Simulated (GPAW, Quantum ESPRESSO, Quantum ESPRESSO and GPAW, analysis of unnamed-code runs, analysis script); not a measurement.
# V_O in SnO2 (P4_2/mnm): one cell, two programs (Quantum ESPRESSO and GPAW)

How far apart do two plane-wave programs put the levels and formation energies of V_O in SnO2 (P4_2/mnm)? Both take a cell of 54 host atoms with 1 O taken out.

Calculated with Quantum ESPRESSO and GPAW; two programs on one cell.

## (1) The structure

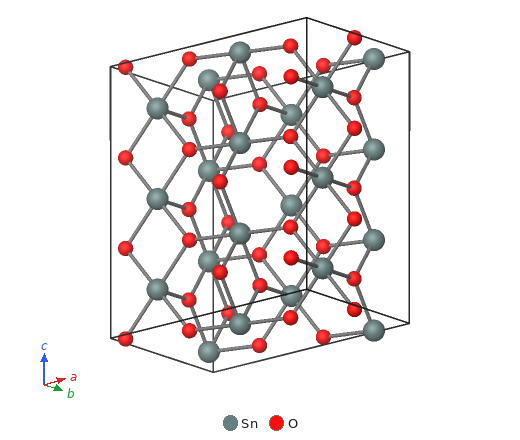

The starting structure, seen from a free direction (tin teal, oxygen red). Some periodic images of atoms are drawn too.

The cell holds 53 atoms: 18 Sn and 35 O. Cell: a = 10.672 Å, b = 6.749 Å, c = 9.642 Å, α = 90.0°, β = 90.0°, γ = 108.4°. It derives from SnO2 (space group P4_2/mnm). Nearest the centre at fractional (0.667, 0.527, 0.500): Sn21 at 2.07 Å, Sn41 at 2.07 Å, Sn24 at 2.07 Å, O27 at 2.61 Å, O49 at 2.93 Å, O31 at 2.93 Å, O53 at 2.93 Å, O35 at 2.93 Å.

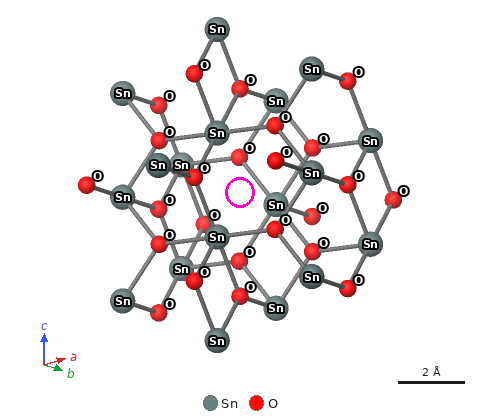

The atoms within 5 Å of the centre. A ring marks the centre wherever it is empty.

Structure file:

```xyz
53
Lattice="9.5451 4.7726 0.0000 -4.7726 4.7726 0.0000 0.0000 0.0000 9.6416" Properties=species:S:1:pos:R:3 pbc="T T T"
Sn   -2.3863    2.3863    1.6069
Sn    2.3863    2.3863    1.6069
Sn    2.3863    7.1588    1.6069
Sn    0.0000    0.0000    0.0000
Sn    0.0000    4.7726    0.0000
Sn    4.7726    4.7726    0.0000
O    -3.8481    3.8481    1.6069
O     0.9244    3.8481    1.6069
O     5.6970    3.8481    1.6069
O    -0.9244    0.9244    1.6069
O    -0.9244    5.6970    1.6069
O     3.8481    5.6970    1.6069
O     1.4618    1.4618    0.0000
O     1.4618    6.2344    0.0000
O     6.2344    6.2344    0.0000
O    -1.4618    3.3107    0.0000
O     3.3107    3.3107    0.0000
O     3.3107    8.0833    0.0000
Sn   -2.3863    2.3863    4.8208
Sn    2.3863    2.3863    4.8208
Sn    2.3863    7.1588    4.8208
Sn    0.0000    0.0000    3.2139
Sn    0.0000    4.7726    3.2139
Sn    4.7726    4.7726    3.2139
O    -3.8481    3.8481    4.8208
O     0.9244    3.8481    4.8208
O     5.6970    3.8481    4.8208
O    -0.9244    0.9244    4.8208
O    -0.9244    5.6970    4.8208
O     1.4618    1.4618    3.2139
O     1.4618    6.2344    3.2139
O     6.2344    6.2344    3.2139
O    -1.4618    3.3107    3.2139
O     3.3107    3.3107    3.2139
O     3.3107    8.0833    3.2139
Sn   -2.3863    2.3863    8.0347
Sn    2.3863    2.3863    8.0347
Sn    2.3863    7.1588    8.0347
Sn    0.0000    0.0000    6.4278
Sn    0.0000    4.7726    6.4278
Sn    4.7726    4.7726    6.4278
O    -3.8481    3.8481    8.0347
O     0.9244    3.8481    8.0347
O     5.6970    3.8481    8.0347
O    -0.9244    0.9244    8.0347
O    -0.9244    5.6970    8.0347
O     3.8481    5.6970    8.0347
O     1.4618    1.4618    6.4278
O     1.4618    6.2344    6.4278
O     6.2344    6.2344    6.4278
O    -1.4618    3.3107    6.4278
O     3.3107    3.3107    6.4278
O     3.3107    8.0833    6.4278
```

Known beforehand: the electronic dielectric constant, (4.58, 4.58, 4.84) along x, y and z, and the static one, (13.34, 13.34, 10.15) along x, y and z, from a response run on this crystal (DFPT, PBEsol, ph.x of Quantum ESPRESSO) at that run's own cell.

The cell's shortest repeat is 6.7 Å.

## (2) Quantum ESPRESSO: the charge states

Each charge needs its own total energy at its own relaxed structure. The first state starts from small random displacements of the atoms near the defect, and the others from the structure of a charge already relaxed. A uniform background keeps charged cells neutral.

Method: Quantum ESPRESSO plane-wave DFT, PBEsol, GBRV 1.5 PBEsol potentials. One state in full; the table below says how the others differ.

pw.in

```
&CONTROL
  calculation = 'relax'
  prefix = 'pwscf'
  outdir = './tmp'
  pseudo_dir = './pseudo'
  tprnfor = .true.
  disk_io = 'low'
  nstep = 70
  forc_conv_thr = 0.00097
  etot_conv_thr = 0.0001
/
&SYSTEM
  ibrav = 0
  nat = 53
  ntyp = 2
  ecutwfc = 40
  ecutrho = 324
  nbnd = 234
  occupations = 'fixed'
  tot_charge = 2
  nosym = .true.
/
&ELECTRONS
  conv_thr = 5d-08
  electron_maxstep = 100
  mixing_beta = 0.5
/
&IONS
  ion_dynamics = 'bfgs'
/
ATOMIC_SPECIES
Sn   118.7100 sn_pbesol_v1.4.uspp.F.UPF
O     15.9990 o_pbesol_v1.2.uspp.F.UPF
CELL_PARAMETERS angstrom
   9.5451098352    4.7725549176    0.0000000000
  -4.7725549176    4.7725549176    0.0000000000
   0.0000000000    0.0000000000    9.6416253861
ATOMIC_POSITIONS crystal
Sn     0.0000000000    0.5000000000    0.1666666667
Sn     0.3333333333    0.1666666667    0.1666666667
[... 18 atom lines left out ...]
Sn     0.6662771330    0.8315085777    0.4949578037
[... 2 atom lines left out ...]
Sn     0.6707970558    0.3325596280    0.3353663874
[... 2 atom lines left out ...]
O      0.6694512145    0.1349092340    0.5000201690
[... 3 atom lines left out ...]
O      0.5370821469    0.7618255152    0.3311962399
O      0.8666592465    0.4356449618    0.3355096017
[... 1 atom line left out ...]
O      0.4662258792    0.2323122947    0.3366480357
O      0.7926411601    0.8909569170    0.3346756236
[... 5 atom lines left out ...]
Sn     0.6649240244    0.3276349878    0.6701490022
[... 7 atom lines left out ...]
O      0.5340291090    0.7669586517    0.6630139090
O      0.8736007653    0.4314466959    0.6688143956
[... 1 atom line left out ...]
O      0.4597576083    0.2243080103    0.6685642137
O      0.7914486534    0.8929559991    0.6651591355
K_POINTS crystal
1
0.25 0.25 0.25 1.0
```

pp_potential.in

```
&INPUTPP
  prefix = 'pwscf'
  outdir = './tmp'
  filplot = 'potential.dat'
  plot_num = 11
/
&PLOT
  nfile = 1
  filepp(1) = 'potential.dat'
  iflag = 3
  output_format = 6
  fileout = 'potential.cube'
/
```

Run with:

```
$ OMP_NUM_THREADS=1 mpirun -n 8 pw.x -in pw.in > pw.out
$ OMP_NUM_THREADS=1 mpirun -n 8 pp.x -in pp_potential.in > pp_potential.out
```

The program printed:

```text
[shortened: banners, details of potentials and solvers, and blank lines are left out]
     one sub-group per band group will be used
     scalapack distributed-memory algorithm (size of sub-group:  2*  2 procs)
     bravais-lattice index     =            0
     lattice parameter (alat)  =      20.1667  a.u.
     unit-cell volume          =    4446.0053 (a.u.)^3
     number of atoms/cell      =           53
     number of atomic types    =            2
     number of electrons       =       460.00
     number of Kohn-Sham states=          234
     kinetic-energy cutoff     =      40.0000  Ry
     charge density cutoff     =     324.0000  Ry
     scf convergence threshold =      5.0E-08
     mixing beta               =       0.5000
     number of iterations used =            8  plain     mixing
     energy convergence thresh.=      1.0E-04
     force convergence thresh. =      9.7E-04
     Exchange-correlation= SLA  PW   PSX  PSC
                           (   1   4  10   8   0   0   0)
[...]
total energy              =   -3991.26511032 Ry
     estimated scf accuracy    <          7.8E-10 Ry
     iteration #  9     ecut=    40.00 Ry     beta= 0.50
[...]
k = 0.0000 0.5590 0.2767 ( 18993 PWs)   bands (ev):
   -12.6105 -12.3169 -12.2411 -12.1561 -12.1239 -12.0831 -11.8471 -11.7532
[...]
highest occupied, lowest unoccupied level (ev):     8.7365   10.8096
!    total energy              =   -3991.26511032 Ry
     estimated scf accuracy    <          3.6E-10 Ry
[...]
convergence has been achieved in   9 iterations
     Forces acting on atoms (cartesian axes, Ry/au):
     atom    1 type  1   force =    -0.00033131    0.00016585   -0.00010686
[...]
Total force =     0.003487     Total SCF correction =     0.000073
[...]
bfgs converged in  19 scf cycles and  18 bfgs steps
[...]
End of BFGS Geometry Optimization
     Final energy             =   -3991.2651103249 Ry
[...]
ATOMIC_POSITIONS (crystal)
Sn              -0.0003792300        0.5014970775        0.1658880345
[...]
JOB DONE.
```

The job ended after 18 min (8 MPI ranks of Arm Neoverse V1, shared host; peak memory 2.5 GiB; 2.5 h of CPU time).

The runs, on 8 MPI ranks of Arm Neoverse V1, shared host:

| charge | moment held (μB) | k-points | occupations | outcome | force calls | largest force component (eV/Å) | time |
| --- | --- | --- | --- | --- | --- | --- | --- |
| +2 | no spin | one point at (¼, ¼, ¼) | fixed | converged | 19 | 0.024 | 18 min |
| 0 | no spin | one point at (¼, ¼, ¼) | fixed | converged | 17 | 0.024 | 17 min |
| +1 | 1 | one point at (¼, ¼, ¼) | fixed | converged | 11 | 0.023 | 19 min |

## (3) GPAW: the charge states

Each charge needs its own total energy at its own relaxed structure. GPAW starts from the structures that Quantum ESPRESSO relaxed in the same cell. A uniform background keeps charged cells neutral.

Method: GPAW plane-wave PAW DFT, PBEsol. One state in full; the table below says how the others differ.

run.py

```python
import numpy as np
from ase.io import read, write
from ase.parallel import parprint, world
from gpaw import GPAW, PW
from gpaw import setup_paths
from ase.optimize import BFGS

setup_paths.insert(0, '.')
atoms = read('POSCAR')
calc = GPAW(mode=PW(550),
            xc='PBEsol',
            kpts=[[0.25, 0.25, 0.25]],
            charge=2,
            occupations={'name': 'fermi-dirac', 'width': 0.001},
            nbands=238,
            convergence={'density': 1e-05, 'forces': 0.001},
            maxiter=150,
            symmetry='off',
            txt='gpaw.txt')
atoms.calc = calc
opt = BFGS(atoms, trajectory='relax.traj', logfile='-')
done = opt.run(fmax=0.025, steps=80)
parprint('Converged:', done)
energy = atoms.get_potential_energy()
forces = atoms.get_forces()
parprint(f'Energy: {energy:.6f} eV, largest force {np.linalg.norm(forces, axis=1).max():.4f} eV/A')
calc.write('gs.gpw')
write('final.xyz', atoms)
for s in range(calc.get_number_of_spins()):
    parprint('Levels (eV), spin', s, calc.get_eigenvalues(kpt=0, spin=s)[-16:].round(3))
field = calc.get_electrostatic_potential()
if world.rank == 0:
    np.save('potential.npy', field)
field = calc.get_pseudo_density()
if world.rank == 0:
    np.save('density.npy', field)
```

POSCAR

```
Sn O  Sn O  Sn O 
 1.0000000000000000
     9.5451098353397530    4.7725549176698765    0.0000000000000000
    -4.7725549176698765    4.7725549176698765    0.0000000000000000
     0.0000000000000000    0.0000000000000000    9.6416253867958535
 Sn  O   Sn  O   Sn  O  
   6  12   6  11   6  12
Direct
 -0.0003792299673251  0.5014970775255274  0.1658880344661339
  0.3330783983838070  0.1679321812542726  0.1658626123174449
[... 18 atom lines left out ...]
  0.6662888025135909  0.8696367922526164  0.4999771327334855
[... 2 atom lines left out ...]
  0.6663429871495773  0.3154297166549568  0.3167329747362895
[... 2 atom lines left out ...]
  0.6660288828041693  0.1709028446121888  0.4999125599053414
[... 3 atom lines left out ...]
  0.5402883456351333  0.7600530384118918  0.3388947984971701
  0.8646084568204375  0.4434607204769421  0.3360144926627237
[... 1 atom line left out ...]
  0.4680915688821854  0.2443750309108918  0.3358982853931367
  0.7924411189824973  0.8875318787924132  0.3387425684689404
[... 5 atom lines left out ...]
  0.6664188521357424  0.3158363058059194  0.6829088987759938
[... 7 atom lines left out ...]
  0.5402586279347710  0.7607747306583130  0.6610958956163158
  0.8647604373992124  0.4435983098878683  0.6636667086483261
[... 1 atom line left out ...]
  0.4680395335830907  0.2447958069023337  0.6638288548010159
  0.7924968938554036  0.8881591649795765  0.6611527987055450
```

Run with:

```
$ gpaw-setup -f PBEsol O Sn
$ OMP_NUM_THREADS=1 mpirun -n 8 gpaw python run.py > stdout
```

The program printed:

```text
[shortened: banners, details of potentials and solvers, and blank lines are left out]
Input parameters:
  mode=PW(ecut=550.0),
  charge=2,
  convergence={'density': 1e-05, 'forces': 0.001},
  kpts=KPoints(kpts=array([[0.25, 0.25, 0.25]])),
  maxiter=150,
  nbands=238,
  occupations=Occupations(name='fermi-dirac', width=0.001),
  symmetry=Symmetry(point_group=False, time_reversal=False),
  xc=XC(name='PBEsol')
Atoms  # Å, Bohr magnetons
|    | symbol |         x |        y |         z |    initial magnetic moments |
|  0 |     Sn | -2.397042 | 2.391612 |  1.599430 | ( 0.0000,  0.0000,  0.0000) |
[...]
Unit cell  # Å
| periodic |         x |        y |        z |   lengths |     angles |
|      yes |  9.545110 | 4.772555 | 0.000000 | 10.671757 |  90.000000 |
|      yes | -4.772555 | 4.772555 | 0.000000 |  6.749412 |  90.000000 |
|      yes |  0.000000 | 0.000000 | 9.641625 |  9.641625 | 108.434949 |
Number of symmetries: 1
[...]
Free energy:    -368.606356
  Extrapolated:   -368.606356
[...]
Fermi level: 5.448
[...]
| band index |      eig [eV] | occ [0-2] |
[...]
Gap: 2.084 eV
[...]
Forces  # eV/Ang
|        x |        y |        z |
[...]
SCF iterations
|iter     | |      energy | eigst |  dens |force |
[...]
Converged in 9 steps
[...]
Energy contributions relative to reference atoms: (reference = -3094035.102995)
Energy contributions:
  Kinetic:         433.833015
  Coulomb:        -408.397509
  Zero:             -2.376454
  External:          0.000000
  Xc:             -391.665799
  Entropy:          -0.000000
[...]
Free energy:    -368.606747
  Extrapolated:   -368.606747
[...]
Fermi level: 5.448
[...]
| band index |      eig [eV] | occ [0-2] |
|          0 |       -15.966 |     2.000 |
[...]
Gap: 2.084 eV
[...]
Forces  # eV/Ang
|        x |        y |        z |
|  0.00274 |  0.00036 | -0.00037 |  # Sn   0
[key lines of the parts left out:]
dipole moment: (213.675136, 42.889566, 266.535920)  # |e|*Ang
```

The runs, on 8 MPI ranks of Arm Neoverse V1, shared host:

| charge | moment held (μB) | k-points | occupations | outcome | force calls | largest force component (eV/Å) |
| --- | --- | --- | --- | --- | --- | --- |
| +2 | no spin | one point at (¼, ¼, ¼) | 0.001 eV wide | converged | 8 | 0.020 |
| 0 | no spin | one point at (¼, ¼, ¼) | 0.001 eV wide | converged | 10 | 0.014 |
| +1 | 1 | one point at (¼, ¼, ¼) | 0.001 eV wide | converged | 5 | 0.018 |

## (4) Corrections

A charged cell interacts with its periodic copies and the background. The energy of a point charge, screened by the host's static dielectric constant, removes the leading part. The potential at far atoms (Gaussian weight of 0.7 Å), less the host's and less the model's, gives a shift, which enters times the charge. Each program has its own host run, band edges and elemental references.

Quantum ESPRESSO, by state, in eV:

| charge | moment (μB) | energy over the host, electrons at the valence top | point-charge term | shift at far sites | its spread | correction |
| --- | --- | --- | --- | --- | --- | --- |
| +2 | 0 | 438.031 | 0.715 | -0.137 | 0.218 | 0.441 |
| 0 | 0 | 440.626 | 0.000 | -0.105 | 0.048 | 0.000 |
| +1 | 1 | 439.449 | 0.179 | -0.124 | 0.102 | 0.055 |

GPAW, by state, in eV:

| charge | moment (μB) | energy over the host, electrons at the valence top | point-charge term | shift at far sites | its spread | correction |
| --- | --- | --- | --- | --- | --- | --- |
| +2 | 0 | 6.756 | 0.715 | -0.119 | 0.227 | 0.476 |
| 0 | 0 | 9.453 | 0.000 | -0.085 | 0.044 | 0.000 |
| +1 | 1 | 8.218 | 0.179 | -0.104 | 0.106 | 0.075 |

## (5) Side by side

Gap and levels in eV, each from its own valence top; in brackets without the correction:

| program | gap | (+2/+1) | (+1/0) |
| --- | --- | --- | --- |
| Quantum ESPRESSO | 0.905 | 1.032 (1.418) | 1.122 (1.177) |
| GPAW | 0.919 | 1.060 (1.461) | 1.160 (1.235) |

Formation energies in eV, Fermi level at the valence top, the exchanged atoms taken from or given to their elements:

| charge | Quantum ESPRESSO | GPAW | difference |
| --- | --- | --- | --- |
| +2 | 2.022 | 2.002 | -0.020 |
| +1 | 3.054 | 3.062 | 0.008 |
| 0 | 4.176 | 4.222 | 0.046 |

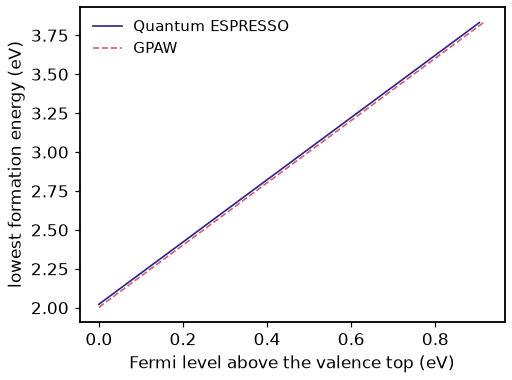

Lowest formation energy against the Fermi level, by program.

## (6) What came out

| Quantity | Value |
| --- | --- |
| difference in the gap | 0.014 eV |
| largest difference in a level | 0.038 eV |
| largest difference in a formation energy | 0.046 eV |

In words: The corrected levels differ by at most 0.038 eV, at (+1/0), the gaps by 0.014 eV and the formation energies by 0.046 eV. Quantum ESPRESSO gives no stable level inside the gap between charges 0 and +2 (the lowest state changes at (+2/+1) 1.03 and (+1/0) 1.12 eV), in a gap of 0.90 eV. GPAW gives no stable level inside the gap between charges 0 and +2 (the lowest state changes at (+2/+1) 1.06 and (+1/0) 1.16 eV), in a gap of 0.92 eV. From the first structures the second relaxations gained at most 0.004 eV. The remarks that follow take the numbers of Quantum ESPRESSO. Of the steps between neighbouring charges, (+2/+1) (1.03 eV) and (+1/0) (1.12 eV) lie outside the gap. Where such a step puts a carrier into a host band, it costs more at these k-points than at the band edge (no band-filling term is applied), and its value means little; where the carrier stays bound, the too small gap or a large relaxation puts the step outside. At charge 0 the highest filled level, taken at these k-points, reaches the height of the host's conduction bottom or passes it, so a bound state there is at best a resonance with the band. The potential shift scatters over the far sites; times the charge that is up to 0.44 eV, a measure of how far the corrections hold. Under Sn-rich conditions the lowest formation energy of the charges run is negative for Fermi levels from 0.00 to 0.30 eV. The elemental reference is the O2 molecule, taken at 0 K, with no correction of the binding and no zero-point energy. Core time for the states listed: 7.3 h with Quantum ESPRESSO, the first from displaced ideal sites and the others chained to it, on shared hosts. Agreement tests the programs, not the model: both share the functional, the cell, the sampling and the correction. Keep in mind: one k-point off the zone centre stands for the whole zone; periodic copies of the defect are only 6.7 Å apart; the host was not tested for a distortion of lower energy; PBEsol makes the gap too small and tends to spread out bound carriers; spin–orbit coupling, which can matter with heavy atoms, is left out.

[Logs are printed without paths, hosts, clocks, repeated set-up lines and the standing remarks that a program may print on its own settings, such as how far it seeks lower states.]

[Hosts, paths, dates, database ids (printed as entryN), source tags and the programs' standing remarks are cut or masked in the printed files.]

[Where a table of states has a column of steps, it counts the stored structures, which are thinned; the runs took as many ionic steps or more.]

[For some hosts the program warned that the k-mesh of the response run may be too coarse for force constants and the static dielectric constant; such warnings are not shown here.]

[This study's Quantum ESPRESSO runs used version 7.5.]
